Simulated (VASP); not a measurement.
# Vibrational modes of SnS₂

SnS₂, trigonal, space group P3̄m1 (No. 164). Drawn is one of the zone-centre modes. The arrows give direction and relative size of each atom's displacement. Modes computed with PBE in VASP (10 × 10 × 6 k-points), at the computed lattice constants.

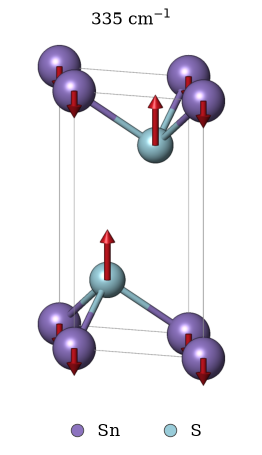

The mode at 335 cm⁻¹: S has 65 % of the kinetic energy. It absorbs infrared light.

Its layers are held together partly by dispersion forces, which PBE leaves out, so spacings and soft modes between them are uncertain.

Run time: 12 min on 4 MPI ranks of AMD EPYC 7R43 (Zen 3), shared host (VASP, DFPT phonons and dielectric response, PBE, SnS2, 3 atoms, k-mesh 10×10×6, cutoff 450 eV).
